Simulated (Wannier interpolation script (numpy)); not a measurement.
# Anomalous Hall conductivity of Ni from two sets of Wannier functions

Nickel (Ni), cubic, space group Fm3̄m (No. 225); a = 3.524 Å. One run (PBE with spin–orbit coupling in the unnamed code) was turned into two sets of Wannier functions: one by projecting on atomic orbitals, one whose spread was then minimised. The physics shouldn't depend on this choice, so the difference hints at the error of the interpolation and of the sums, which run over 154 × 154 × 154 and 105 × 105 × 105 points. Counted along the magnetisation, which points along a body diagonal of the cube, with Fermi occupations at 300 K.

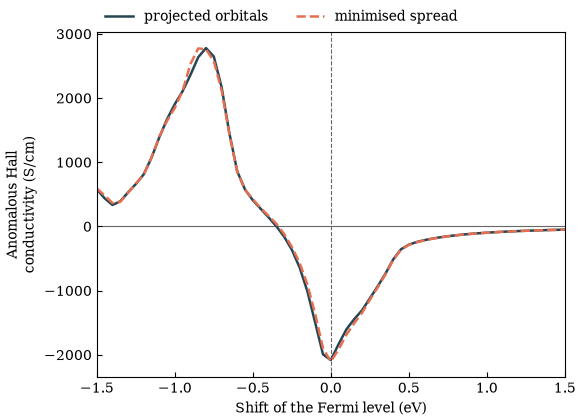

At the Fermi level the anomalous Hall conductivity is −2080 with the projected orbitals and −2110 S/cm with the minimised spread. Over the range shown the curves lie at most 170 S/cm apart, at −0.90 eV, or 6 % of the largest value. Impurity scattering (skew scattering, side jump) isn't included.

Unless a measurement is named, the values are calculated.

Wall times of the underlying runs (Wannier interpolation script, PBE, spin-orbit, Ni, 1 atom, k-mesh 7×7×7, cutoff 1070 eV), all on 4 threads of Arm Neoverse N1, shared host:

| run | wall time |
| --- | --- |
| sums over meshes up to 154×154×154 | 4.2 min |
| sums over meshes up to 49×49×49 | 30 s |

Each time is that of one step. Some steps read the files of earlier runs, which need not all be listed here.
